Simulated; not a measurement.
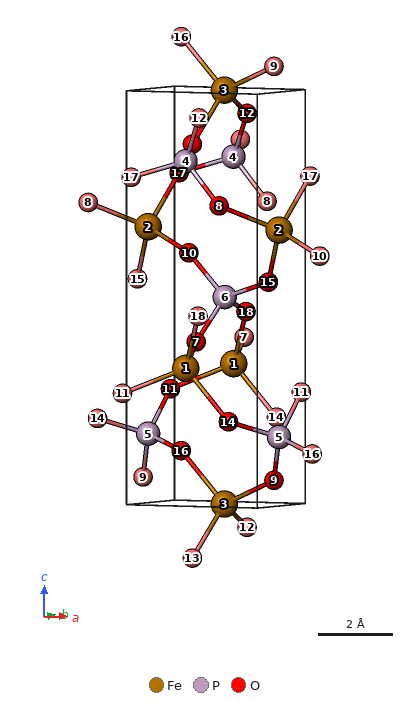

Figure 1. The input geometry (ball-and-stick view of the cell of the calculation, seen at an oblique angle; neighbours outside the cell are drawn fainter; atoms are numbered from 1 in the order of the input).

# Run report: FePO₄, field-gradient calculation (part 1 of 2)

- system: FePO₄ (P3₁21, 18 atoms in the cell)
- method: DFT, LDA, plane-wave PAW, default files, scalar-relativistic, spin-polarised

It belongs to a series of runs on one base structure; here: functional LDA at the relaxed positions. Figures and captions count atoms from 1; the log counts them from 0 in places.

### The input
```yaml
crystal:
  lattice:
    - [5.021, 0.0, 0.0]
    - [-2.5105, 4.3483135524, 0.0]
    - [0.0, 0.0, 11.229]
  atoms:
    - { symbol: Fe, position: [0.4528648312, 0.0, 0.3333333333], spin: 5.0 }
    - { symbol: Fe, position: [0.0, 0.4528648312, 0.6666666667], spin: 5.0 }
    - { symbol: Fe, position: [0.5471351688, 0.5471351688, 0.0], spin: 5.0 }
    - { symbol: P, position: [0.4507533639, 0.0, 0.8333333333] }
    - { symbol: P, position: [0.0, 0.4507533639, 0.1666666667] }
    - { symbol: P, position: [0.5492466361, 0.5492466361, 0.5] }
    - { symbol: O, position: [0.4133514715, 0.3249993836, 0.3932122189] }
    - { symbol: O, position: [0.6750006164, 0.0883520878, 0.7265455522] }
    - { symbol: O, position: [0.9116479122, 0.5866485285, 0.0598788856] }
    - { symbol: O, position: [0.3249993836, 0.4133514715, 0.6067877811] }
    - { symbol: O, position: [0.0883520878, 0.6750006164, 0.2734544478] }
    - { symbol: O, position: [0.5866485285, 0.9116479122, 0.9401211144] }
    - { symbol: O, position: [0.4044306201, 0.2701809016, 0.8714848587] }
    - { symbol: O, position: [0.7298190984, 0.1342497185, 0.204818192] }
    - { symbol: O, position: [0.8657502815, 0.5955693799, 0.5381515253] }
    - { symbol: O, position: [0.2701809016, 0.4044306201, 0.1285151413] }
    - { symbol: O, position: [0.1342497185, 0.7298190984, 0.795181808] }
    - { symbol: O, position: [0.5955693799, 0.8657502815, 0.4618484747] }
magnetization:
  spin_polarized: true
kpoints:
  mp_grid: { grid: [6, 6, 2] }
scf:
  occupations: { method: fermi_dirac, width: 0.02 }
hamiltonian:
  xc: lda
  pseudopotentials: { kind: paw }
output:
  forces: true
  stress: true
  populations: true
  efg:
    quadrupole_moments_barn: { Fe: 0.16, O: -0.02558 }
    contact_densities: true
```

Launched with:
```bash
dft run input.yaml --threads 4 --pin off --max-ram 8192MiB --backend cpu --events-out ev --progress --plain --runs-dir out
```

### The program's output
```
Warning: where an SCF of this run starts from atoms to list the orders of its open shells, Fe (sites 0, 1, 2, from 0) starts with 4.00 μB on its 3d shell, in the place of the 5.00 μB that the deck gives it: its open shells can hold no more by Hund's first rule. To start from spheres of the given moment, type scf.initial_density.shell_occupations: []
Engine: dft, x86_64-unknown-linux-gnu
Pseudopotentials: kind: paw
Pseudopotential: Fe, paw, valence charge 16, recommended cutoff 420 eV (normal), Fe.paw
Pseudopotential: P, paw, valence charge 5, recommended cutoff 420 eV (normal), P.paw
Pseudopotential: O, paw, valence charge 6, recommended cutoff 420 eV (normal), O.paw
Functional definition: SPW92
  exchange = slater_x
  correlation = pw_c
Crystal: 18 atoms, lattice volume = 245.161 Å³
Basis set: ecut = 420 eV, 4891 PW (Γ)
Bands: 93, of which v1, the nominal top of the filled ones, is band 68 counted from 1 (67 counted from 0)
Symmetry: 6 space group operations
Space group: P3121 (ITA 152), of the structure as read, at distance tolerance 6.3e-5 Å
Magnetic group: BNS 152.33 (UNI 1263), of the structure as read, at distance tolerance 6.3e-5 Å
k-points: 14 of 72 (time reversal used)
Non-local potential: Fe, projectors of the file, l = 0: 3, l = 1: 2, l = 2: 3, l = 3: 1
Non-local potential: P, projectors of the file, l = 0: 2, l = 1: 2, l = 2: 2
Non-local potential: O, projectors of the file, l = 0: 2, l = 1: 2, l = 2: 1
PAW form: soft (Blöchl's): semilocal exchange-correlation on the pseudo side does not see the compensation charge
PAW frozen core: Fe, regenerated for the run's functional, and the local potential with it (the file was generated under x = pbe(κ = 0.804, μ = 0.2195149727645171), c = pbe(β = 0.06672455060314922))
PAW frozen core: P, regenerated for the run's functional, and the local potential with it (the file was generated under x = pbe(κ = 0.804, μ = 0.2195149727645171), c = pbe(β = 0.06672455060314922))
PAW frozen core: O, regenerated for the run's functional, and the local potential with it (the file was generated under x = pbe(κ = 0.804, μ = 0.2195149727645171), c = pbe(β = 0.06672455060314922))
PAW one-centre angular grid: Fe, 590 points (default); XC on 64 Gauss nodes
PAW one-centre angular grid: P, 110 points (default); XC on 64 Gauss nodes
PAW one-centre angular grid: O, 110 points (default); XC on 64 Gauss nodes
Initial density: superposition of atomic densities (chi_scale 0.1, normalization cell, long waves kept (reshape's long-wave potential 0.05 eV rms))
Starting moments: Σ|m| = 15 μB on 3 of 18 sites
Initial wavefunctions: pseudopotential atomic-orbital guess
Functional: x = slater, c = lda
SCF iter   1: F=—  HF=-22107.604953 eV  |F-HF|=—  |Δ(HF+E_count)|=         —  Δρ=7.86e-2 (↑7.86e-2 ↓5.38e-2)  dr2=4.09e1  dr2_m=1.84e0  M=14.873 μB ∫|m|=14.874 μB  β_m=0.30  ethr=3.10e-3  ⟨swp⟩=7.5  Hψ=11573  notcnv=0  defer=81
Mixer restart at iter 1: flushing history
preconditioner: auto → Kerker (q_TF=auto, 2.470 Å⁻¹)  [metal: Δε(μ)=0.030 eV  Ē_g=14.031 eV  σ=0.020 eV  W_gap=0.33  n_scr=50 (ndim 8)  ℏωp=25.0 eV  f_vac=0.095  D(μ)=5.13/eV (n_scr^D=36)]
spin=Collinear: Kerker preconditioning applied to the charge; magnetization (m = ρ↑ − ρ↓) channel mixes plain (no charge-response kernel on spin).
SCF iter   2: F=—  HF=-22104.709479 eV  |F-HF|=—  |Δ(HF+E_count)|=    2.90e0  Δρ=4.40e-2 (↑4.40e-2 ↓2.61e-2)  dr2=1.14e1  dr2_m=1.01e0  M=15.000 μB ∫|m|=15.002 μB  β_m=0.41  ethr=3.10e-3  ⟨swp⟩=3.6  Hψ=5459  notcnv=0  defer=431
preconditioner: auto → Resta (q_TF=auto, 2.470 Å⁻¹)  ε∞=4.2  [insulator: Δε(μ)=0.507 eV  Ē_g=14.061 eV  σ=0.020 eV  W_gap=1.00  n_scr=50 (ndim 8)  ℏωp=25.0 eV  f_vac=0.094  D(μ)=0.00/eV (n_scr^D=0)  ε∞_Penn≈4.2]
spin=Collinear: Resta preconditioning applied to the charge; magnetization (m = ρ↑ − ρ↓) channel mixes plain (no charge-response kernel on spin).
SCF iter   3: F=—  HF=-22102.491927 eV  |F-HF|=—  |Δ(HF+E_count)|=    2.22e0  Δρ=1.64e-2 (↑1.58e-2 ↓1.64e-2)  dr2=2.11e0  dr2_m=1.70e-1  M=15.000 μB ∫|m|=15.007 μB  β_m=0.50  ethr=3.10e-3  ⟨swp⟩=3.0  Hψ=4493  notcnv=0  defer=426
SCF iter   4: F=—  HF=-22102.023702 eV  |F-HF|=—  |Δ(HF+E_count)|=   4.68e-1  Δρ=1.04e-2 (↑4.82e-3 ↓1.04e-2)  dr2=2.98e-1  dr2_m=3.79e-2  M=15.000 μB ∫|m|=15.016 μB  β_m=0.58  ethr=1.56e-3  ⟨swp⟩=3.4  Hψ=4051  notcnv=0  defer=426
SCF iter   5: F=—  HF=-22102.127331 eV  |F-HF|=—  |Δ(HF+E_count)|=         —  Δρ=7.39e-3 (↑1.60e-3 ↓7.39e-3)  dr2=1.67e-1  dr2_m=2.56e-2  M=15.000 μB ∫|m|=15.017 μB  β_m=0.58  ethr=2.20e-4  ⟨swp⟩=3.2  Hψ=4529  notcnv=0  defer=426
SCF iter   6: F=—  HF=-22102.149584 eV  |F-HF|=—  |Δ(HF+E_count)|=   2.23e-2  Δρ=3.82e-3 (↑7.79e-4 ↓3.82e-3)  dr2=4.15e-2  dr2_m=8.85e-3  M=15.000 μB ∫|m|=15.016 μB  β_m=0.79  ethr=1.24e-4  ⟨swp⟩=2.9  Hψ=3260  notcnv=0  defer=426
SCF iter   7: F=—  HF=-22102.150796 eV  |F-HF|=—  |Δ(HF+E_count)|=   1.21e-3  Δρ=6.39e-4 (↑5.36e-4 ↓6.39e-4)  dr2=2.34e-3  dr2_m=8.71e-5  M=15.000 μB ∫|m|=15.015 μB  β_m=0.88  ethr=3.07e-5  ⟨swp⟩=3.4  Hψ=4880  notcnv=0  defer=426
SCF iter   8: F=—  HF=-22102.151365 eV  |F-HF|=—  |Δ(HF+E_count)|=   5.70e-4  Δρ=1.45e-4 (↑8.96e-5 ↓1.45e-4)  dr2=1.09e-4  dr2_m=4.54e-6  M=15.000 μB ∫|m|=15.015 μB  β_m=0.94  ethr=1.74e-6  ⟨swp⟩=2.9  Hψ=4252  notcnv=0  defer=426
SCF iter   9: F=—  HF=-22102.151397 eV  |F-HF|=—  |Δ(HF+E_count)|=   3.16e-5  Δρ=5.64e-5 (↑5.64e-5 ↓5.27e-5)  dr2=2.04e-5  dr2_m=6.28e-8  M=15.000 μB ∫|m|=15.015 μB  β_m=0.83  ethr=8.04e-8  ⟨swp⟩=2.3  Hψ=3816  notcnv=0  defer=426
SCF iter  10: F=—  HF=-22102.151399 eV  |F-HF|=—  |Δ(HF+E_count)|=   1.97e-6  Δρ=1.70e-5 (↑1.15e-5 ↓1.70e-5)  dr2=1.90e-6  dr2_m=9.13e-8  M=15.000 μB ∫|m|=15.015 μB  β_m=0.84  ethr=1.51e-8  ⟨swp⟩=2.4  Hψ=3926  notcnv=0  defer=426
SCF iter  11: F=—  HF=-22102.151399 eV  |F-HF|=—  |Δ(HF+E_count)|=   1.76e-7  Δρ=6.82e-6 (↑6.82e-6 ↓5.98e-6)  dr2=2.57e-7  dr2_m=3.81e-9  M=15.000 μB ∫|m|=15.015 μB  β_m=0.83  ethr=1.41e-9  ⟨swp⟩=3.0  Hψ=4509  notcnv=0  defer=426
SCF iter  12: F=—  HF=-22102.151399 eV  |F-HF|=—  |Δ(HF+E_count)|=   4.21e-8  Δρ=3.75e-6 (↑2.67e-6 ↓3.75e-6)  dr2=9.48e-8  dr2_m=2.37e-9  M=15.000 μB ∫|m|=15.015 μB  β_m=0.78  ethr=1.91e-10  ⟨swp⟩=2.2  Hψ=4494  notcnv=0  defer=426
SCF iter  13: F=-22102.151399 eV  HF=-22102.151399 eV  |F-HF|=2.70e-8  |Δ(HF+E_count)|=  1.16e-10  Δρ=2.53e-6 (↑9.92e-7 ↓2.53e-6)  dr2=3.42e-8  dr2_m=1.82e-9  M=15.000 μB ∫|m|=15.015 μB  ethr=7.02e-11  ⟨swp⟩=13.2  Hψ=14635  notcnv=0
SCF 1 converged in 13 iterations: F = -22102.151399 eV  dr2 = 3.42e-8
  greatest PAW one-centre occupation: 1.004 electrons in one spin orbital (limit 2), on the Fe atom at site 1 (counted from 0), in its partial waves of l = 1
```

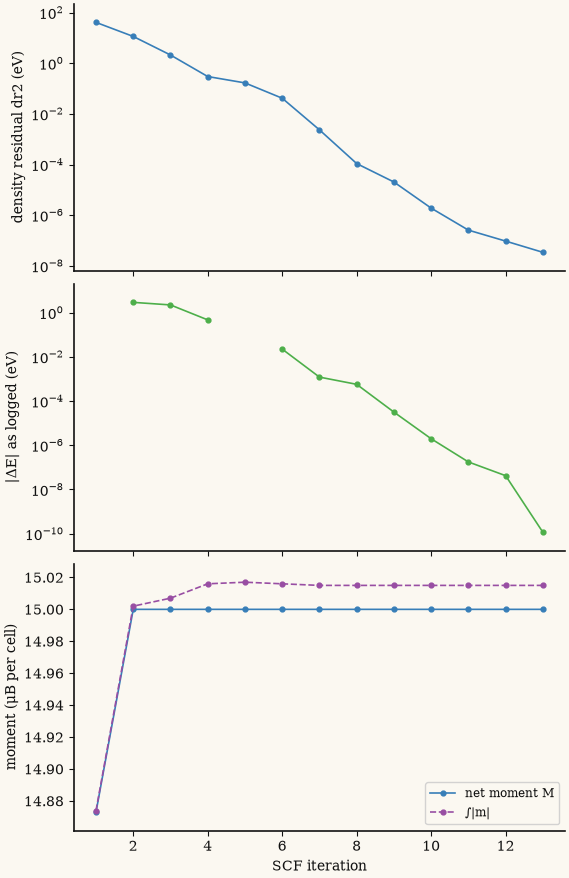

Figure 2. Convergence of the self-consistent field: density residual dr2, size of the energy change and magnetic moment against the SCF iteration. The residual falls at every step. The net moment goes from 14.9 to 15.0 μB per cell.

```
WARN: an SCF from ferrimagnetic starting moments (5.00, 5.00, -5.00, 0.00, 0.00, 0.00, 0.00, 0.00, 0.00, 0.00, 0.00, 0.00, 0.00, 0.00, 0.00, 0.00, 0.00, 0.00 Bohr magnetons, atom by atom) was not made, by what the run has read of turns of its moments that order reads lower: the deck asks for what bars it, or types moments that do (magnetization.spin_polarized, in the input reference, names some of the keys), or the run goes by scf.lower_state_search: light, the default, which as a rule tries one only behind a close that has lost an order of both signs, or on which an open d or half-filled 4f shell of a PAW file has lost a moment that was set nearer to Hund's than to what is left; or, under a Hubbard U, one that names an f shell that the input leaves bare beside given moments, or a larger moment for a shell of low spin that is given one. standard, with a start from the atoms, tries one behind each close (in a relaxation, ahead of its steps or at their end). To set out from that order, type those moments (crystal.atoms[].spin; where shells were raised to Hund's moment, beside crystal.symmetry.detect: false) under scf.lower_state_search: light. The bands of the close that named these starting moments, or of the one ahead of a search that led to it (under cold or Methfessel-Paxton smearing those of the Gaussian ahead of it) read a cost of -98.87 meV for the turn to them, carried on from a small turn (-98.87 by the pairs of d shells alone)
SCF converged after 13 iterations
Magnetization: 15.0000 μB (75.0000 up, 60.0000 down)
Absolute magnetization: 15.0153 μB (∫|ρ↑−ρ↓|, with the PAW one-centre terms)
Spin contamination: 0.0133 ħ² per cell (⟨S²⟩ above its minimum at these occupations)
Per-site moments (μB) at R_I (Å): [(3.5774051136233846, 0.7692927804127541), (3.5774051136233838, 0.7692927804127541), (3.5774051136233833, 0.7692927804127541), (0.018323821970608115, 0.6381699654822187), (0.01832382197060828, 0.6381699654822187), (0.018323821970608375, 0.6381699654822187), (0.16217285961228184, 0.6394348367482611), (0.16217285961228228, 0.639434836748261), (0.16217285961228167, 0.6394348367482612), (0.162172859612282, 0.6394348367482612), (0.16217285961228162, 0.639434836748261), (0.16217285961228264, 0.6394348367482612), (0.16021630210277887, 0.6381699654822187), (0.16021630210277873, 0.6381699654822187), (0.16021630210277918, 0.6381699654822188), (0.160216302102779, 0.6381699654822189), (0.16021630210277932, 0.6381699654822188), (0.1602163021027788, 0.6381699654822187)]
Free energy (F): -22102.151399 eV
Harris-Foulkes:  -22102.151399 eV  (|F-HF|=2.70e-8)
Internal energy: -22102.151399 eV  (E = F + TS)
E sigma→0 (E₀):  -22102.151399 eV
Fermi energy:    4.288915 eV
--- Per-component energies (eV) ---
  E_band       = -1762.867473
  E_kinetic    = 3343.539280
  E_local      = -16377.893760  (includes V_loc(G=0)·N_el)
  E_nonlocal   = 1384.117687
  E_hartree    = 6493.868190
  E_xc         = -1390.953151
  E_vxc        = -1738.185409  (∫ρ·V_xc dr)
  E_paw        = -7307.470739  (= ΣΔE_a)
  E_vpaw       = -1362.198759  (= ΣTr[D̂ρ^β])
  E_aug_tail   = 0.033149  (compensation charges beyond the density's cutoff)
  E_ewald      = -8250.111773
  E_core_change = 2.719719  (= ΣΔE_core)
  E_smearing   = -0.000000  (= −TS)
  E_closure    = 0.000000  (closes the sum)
  Σ components = -22102.151399   (vs F -22102.151399, Δ=0.00e0)
--- Forces (eV/Å), atoms counted from 1 ---
  atom   1  Fe    -0.01533366    -0.00000000    -0.00000000
  atom   2  Fe     0.00766683    -0.01327934     0.00000000
  atom   3  Fe     0.00766683     0.01327934    -0.00000000
  atom   4  P     -0.01789597    -0.00000000    -0.00000000
  atom   5  P      0.00894798    -0.01549836     0.00000000
  atom   6  P      0.00894798     0.01549836     0.00000000
  atom   7  O      0.38141711    -0.00952894     0.27430333
  atom   8  O     -0.18245625     0.33508138     0.27430333
  atom   9  O     -0.19896086    -0.32555244     0.27430333
  atom  10  O     -0.19896086     0.32555244    -0.27430333
  atom  11  O      0.38141711     0.00952894    -0.27430333
  atom  12  O     -0.18245625    -0.33508138    -0.27430333
  atom  13  O      0.40538938    -0.10734184     0.23866081
  atom  14  O     -0.10973393     0.40474842     0.23866081
  atom  15  O     -0.29565545    -0.29740658     0.23866081
  atom  16  O     -0.29565545     0.29740658    -0.23866081
  atom  17  O      0.40538938     0.10734184    -0.23866081
  atom  18  O     -0.10973393    -0.40474842    -0.23866081
  max |Σ_I F_I| component: 2.50e-16 eV/Å
--- Stress (GPa, compression-positive) ---
       -5.626991      -0.000000      -0.000000
        0.000000      -5.626991      -0.000000
       -0.000000      -0.000000      -5.993721
  P = ⅓ Tr σ = -5.7492 GPa (-57.492 kbar)
```

Cost: the run behind this (18 atoms in its input) needed 38 s on 4 threads of Intel Xeon Platinum 8259CL (Skylake/Cascade Lake), with a peak memory of 1.1 GiB. The host was shared with other jobs. The program was a development build.
